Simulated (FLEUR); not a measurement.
# GdP: exchange couplings by hand from total energies

Can a spin model with one coupling foretell the energy of a further order of GdP?

Program: FLEUR MaX-R8.1. Level of theory: PBE with U = 6.7 eV, J = 0.7 eV on Gd f; all-electron FLAPW, Dirac cores, scalar-relativistic bands. Results are calculated unless marked as measured.

### Step 1. The starting structure

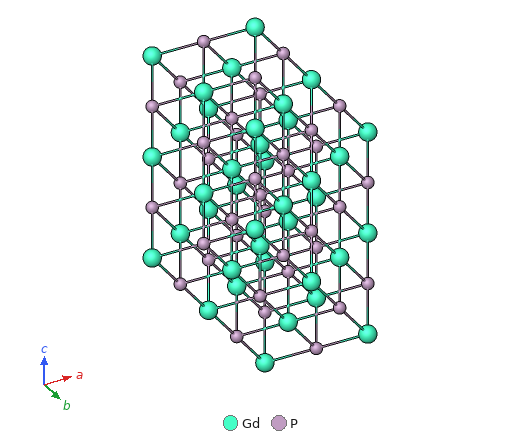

The starting structure, seen from a free direction (gadolinium teal, phosphorus pink). 1×2×2 cells are drawn. This picture shows the conventional cell, with its axes. Some periodic images of atoms are drawn too.

As a file:

```
Gd P
1.0
     0.00000    2.86994    2.86994
     2.86994    0.00000    2.86994
     2.86994    2.86994    0.00000
Gd P
1 1
Direct
  0.00000 0.00000 0.00000
  0.50000 0.50000 0.50000
```

The cell comes from a database of computed structures and need not be the stable phase.

### Step 2. The parallel order

All energies count from this run. The U counters the self-interaction that shrinks the moments of a localised shell.

The file n_mmp_mat seeds the f occupations with whole cubic orbitals by Hund's first rule, so that the U acts from the first pass. inpgen writes inp.xml from crystal.txt; cutoffs, mixing, functional, smearing and local orbitals are then set in the file. The k list default-1 (kpts.xml, not shown) is a Γ-centred 8×8×8 mesh; where the ranks do not divide the number of points, some are split in two of half the weight.

inp.xml reads:

```
<?xml version="1.0" encoding="UTF-8" standalone="no"?>
<fleurInput fleurInputVersion="0.39">
   <comment>
      GdP
   </comment>
   <calculationSetup>
      <cutoffs Kmax="3.6" Gmax="10.8" GmaxXC="10.8" numbands="0"/>
      <scfLoop itmax="130" minDistance="0.0001" maxIterBroyd="15" imix="Anderson" alpha="0.05" precondParam="0.0" spinf="2.0" sdNocoIR="T"/>
      <coreElectrons ctail="T" frcor="F" kcrel="0" coretail_lmax="0"/>
      <xcFunctional name="pbe" relativisticCorrections="F"/>
      <magnetism jspins="2"/>
      <soc l_soc="F" theta="0.0" phi="0.0" spav="F"/>
      <expertModes spex="0" secvar="F"/>
      <geometryOptimization l_f="F" forcealpha="1.0" forcemix="BFGS" epsdisp="0.00001" epsforce="0.00001"/>
      <ldaU l_linMix="F" mixParam="0.05" spinf="1.0"/>
   </calculationSetup>
   <cell>
      <bzIntegration valenceElectrons="23.0" mode="hist" fermiSmearingEnergy="0.00183747">
         <kPointListSelection listName="default-1"/>
         <xi:include xmlns:xi="http://www.w3.org/2001/XInclude" href="kpts.xml"> </xi:include>
      </bzIntegration>
      <xi:include xmlns:xi="http://www.w3.org/2001/XInclude" href="sym.xml"> </xi:include>
      <bulkLattice scale="1.0">
         <bravaisMatrix>
            <row-1>    0.0000000000000000     5.4233959069468174     5.4233959069468174</row-1>
            <row-2>    5.4233959069468174     0.0000000000000000     5.4233959069468174</row-2>
            <row-3>    5.4233959069468174     5.4233959069468174     0.0000000000000000</row-3>
         </bravaisMatrix>
      </bulkLattice>
   </cell>
   <atomSpecies>
      <species name="Gadolinium7.000" element="Gd" atomicNumber="64">
         <mtSphere radius="2.8" gridPoints="925" logIncrement="0.014"/>
         <atomicCutoffs lmax="10" lnonsphr="8"/>
         <electronConfig flipSpins="F">
            <coreConfig>(1s1/2) (2s1/2) (2p1/2) (2p3/2) (3s1/2) (3p1/2) (3p3/2) (4s1/2) (3d3/2) (3d5/2) (4p1/2) (4p3/2) (4d3/2) (4d5/2)</coreConfig>
            <valenceConfig>(5s1/2) (5p1/2) (5p3/2) (6s1/2) (4f5/2) (4f7/2) (5d3/2) (5d5/2)</valenceConfig>
            <stateOccupation state="(4f5/2)" spinUp="2.5" spinDown="0.5"/>
            <stateOccupation state="(4f7/2)" spinUp="4.0" spinDown="0.0"/>
            <stateOccupation state="(5d3/2)" spinUp="0.4" spinDown="0.0"/>
            <stateOccupation state="(5d5/2)" spinUp="0.6" spinDown="0.0"/>
         </electronConfig>
         <energyParameters s="6" p="6" d="5" f="4"/>
         <ldaU l="3" U="6.7" J="0.7" l_amf="F"/>
         <lo type="SCLO" l="0" n="5" eDeriv="0"/>
         <lo type="SCLO" l="1" n="5" eDeriv="0"/>
      </species>
      <species name="Phosphorous (P)" element="P" atomicNumber="15">
         <mtSphere radius="2.09" gridPoints="691" logIncrement="0.017"/>
         <atomicCutoffs lmax="8" lnonsphr="6"/>
         <electronConfig flipSpins="F">
            <coreConfig>(1s1/2) (2s1/2) (2p1/2) (2p3/2)</coreConfig>
            <valenceConfig>(3s1/2) (3p1/2) (3p3/2)</valenceConfig>
            <stateOccupation state="(3p1/2)" spinUp="0.500000" spinDown="0.500000"/>
            <stateOccupation state="(3p3/2)" spinUp="1.000000" spinDown="1.000000"/>
         </electronConfig>
         <energyParameters s="3" p="3" d="3" f="4"/>
      </species>
   </atomSpecies>
   <atomGroups>
      <atomGroup species="Gadolinium7.000">
         <relPos label="                   1">.0000000000 .0000000000 .0000000000</relPos>
         <force calculate="T" relaxXYZ="TTT"/>
      </atomGroup>
      <atomGroup species="Phosphorous (P)">
         <relPos label="                   2">1.000/2.000 1.000/2.000 1.000/2.000</relPos>
         <force calculate="T" relaxXYZ="TTT"/>
      </atomGroup>
   </atomGroups>
   <output dos="F" band="F" slice="F">
      <bandDOS minEnergy="-.5*Htr" maxEnergy="0.5*Htr" sigma="0.015" storeEVData="T"/>
      <plotting iplot="0" polar="F">
         <plot TwoD="T" vec1="  1.0  0.0  0.0" vec2="  0.0  1.0  0.0" vec3="  0.0  0.0  1.0" zero="  0.0  0.0  0.0" file="plot"/>
      </plotting>
      <moessbauerParams electricFieldGradient="F" isomerShift="F" coreHyperfine="F" valenceHyperfine="F"/>
   </output>
</fleurInput>
```

crystal.txt reads:

```
GdP
&input film=F cartesian=F /
0.00000000000  2.86993751970  2.86993751970
2.86993751970  0.00000000000  2.86993751970
2.86993751970  2.86993751970  0.00000000000
1.8897261246
1.0 1.0 1.0

2
64 0.00000000000  0.00000000000  0.00000000000 : 7.000
15 0.50000000000  0.50000000000  0.50000000000

&kpt div1=8 div2=8 div3=8 gamma=T /
```

On the command line:

```bash
$ OMP_NUM_THREADS=1 inpgen -f crystal.txt > inpgen.log  # inp.xml is then edited as shown
$ OMP_NUM_THREADS=1 mpirun -n 4 fleur_MPI > fleur.log
```

The program printed:

```text
Welcome to FLEUR        (www.flapw.de)
      MaX-Release 8.1          (www.max-centre.eu)

 ========== k-point set info ==========
 Selected k-point list: default-1
 k-point list type: mesh
 0 x 0 x 0
 Number of k points: 32

 [... set-up left out ...]
 Iteration:     1   Distance:      22.65771766 me/bohr^3
 Iteration:     2   Distance:      21.72574510 me/bohr^3
 Iteration:     3   Distance:       7.83098513 me/bohr^3
 Iteration:     4   Distance:       4.43643399 me/bohr^3
 Iteration:     5   Distance:       1.61969838 me/bohr^3
[...]
[... left out ...]
            <freeEnergy value="-11622.7702004761"/>
            <extrapolationTo0K value="-11622.7701655484"/>
         </totalEnergy>
         [... left out ...]
         <ldaUDensityMatrixConvergence>
            <distance spin="1" distance="0.000000"/>
            <distance spin="2" distance="0.000001"/>
         </ldaUDensityMatrixConvergence>
         <densityConvergence units="me/bohr^3">
            <chargeDensity spin="1" distance="0.0000483154"/>
            <chargeDensity spin="2" distance="0.0000417131"/>
            <overallChargeDensity distance="0.0000710776"/>
            <spinDensity distance="0.0000556479"/>
         </densityConvergence>
      </iteration>
```

Run time: 9.2 s. Hardware: 4 MPI ranks of Intel Xeon 6975P-C (Granite Rapids), shared host; peak memory 0.25 GiB.

Spin moment in the muffin-tin sphere by atom:

```csv
atom,spin moment in the muffin-tin sphere (μB)
Gd1,7.05
P2,-0.07
```

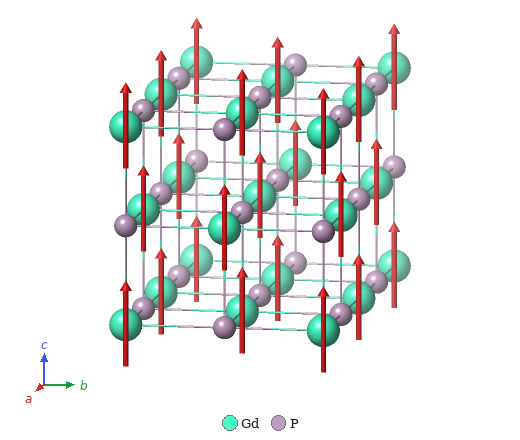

Spin moment in the muffin-tin sphere as arrows, the longest 7.05 μB. Up and down stand for the sign. Arrows give size and sign along the axis of quantisation, drawn up and down the page. 2×1×1 conventional cells are drawn. Some periodic images of atoms are drawn too.

Numbers from this step:

| Item | Value |
| --- | --- |
| free energy | -316271.6892 eV |
| program's band gap on this mesh (in a metal only a level spacing) | 0 eV |
| magnetization | 7.005 μB |
| final state | ferromagnetic, with opposed induced moments |

After 15 cycles the largest moment stands at 7.05 μB.

### Step 3. The orders used for the fit

The other orders were run with the same settings, on meshes that hold the same points. Free energies are divided by the number of Gd atoms; q is in fractions of the reciprocal vectors of the first run's cell.

| order | atoms | mesh | free energy (eV) | eV per Gd | largest moment (μB) |
| --- | --- | --- | --- | --- | --- |
| F + | 2 | 8×8×8 | -316271.6892 | -316271.6892 | 7.05 |
| AF q=(0,0,1/2) +- | 4 | 8×8×4 | -632543.3935 | -316271.6967 | 7.08 |

### Step 4. Counting neighbours

With E = −Σ J e_i·e_j over ordered pairs of unit vectors, turning a neighbour from parallel to opposed costs 2J a Gd atom. So an order lies 2 Σ n J over the parallel one, n being the opposed neighbours in each shell.

```
shell  distance (Å)  neighbours  opposed in AF q=(0,0,1/2) +-  opposed in AF q=(0,1/2,1/2) +-
   J1          4.06          12                             6                               8
   J2          5.74           6                             6                               0
```

Only J1 is kept.

### Step 5. Solving

```
2 × 6 × J1 = -7.6 meV    (AF q=(0,0,1/2) +-)
J1 = -0.63 meV
```

### Step 6. The test

The couplings now give the orders that were left out:

```
2 × 8 × (-0.63) = -10.1 meV    (AF q=(0,1/2,1/2) +-)
```

The runs themselves:

```csv
order,atoms,mesh,free energy (eV),eV per Gd,largest moment (μB),over the parallel order (meV),foretold (meV)
"AF q=(0,1/2,1/2) +-",4,8×4×8,-632543.3842,-316271.6921,7.07,-2.9,-10.1
```

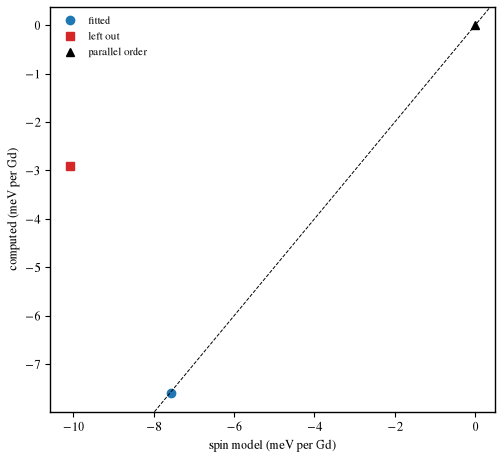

Computed energies of the orders against the model; the dashed line marks agreement.

### Step 7. One more shell

One try is to add the next shell, though changing moments can also cause the miss. Both differences then fix both couplings, and no order is left for a test.

```
2 × 6 × J1 + 2 × 6 × J2 = -7.6 meV    (AF q=(0,0,1/2) +-)
2 × 8 × J1 = -2.9 meV    (AF q=(0,1/2,1/2) +-)
J1 = -0.18 meV
J2 = -0.45 meV
```

### Step 8. Summary of results

```json
{
  "effective coupling of the reversed pairs, counted on J1 (Gd–Gd at 4.06 Å)": "-0.63 meV",
  "largest miss on the orders left out": "7.2 meV",
  "J1 with two shells": "-0.18 meV",
  "J2 with two shells": "-0.45 meV"
}
```

**Reading.** The model misses the order left out by 7.2 meV, 94 % of the largest distance from the parallel order, so it fails: these couplings alone don't describe the crystal. With the next shell added the couplings are J1 = -0.18 and J2 = -0.45 meV, untested. The largest moments of the orders differ by 0.48 % of the greatest. One difference fixes one number: it sums all reversed shells and need not be the coupling of the nearest one, even in sign. The f shell is half filled, so the spin-only picture is fair.

[Logs and program files are shortened in this print: banners, set-up blocks, solver, clock and traceback lines can be left out without a mark of their own.]

[Logs are printed without paths, hosts, clocks, repeated set-up lines and the standing remarks that a program may print on its own settings, such as how far it seeks lower states.]

[Hosts, paths, dates, database ids (printed as entryN), source tags and the programs' standing remarks are cut or masked in the printed files.]

[Where a cell is said to come from a database of computed structures, the database is the Materials Project.]
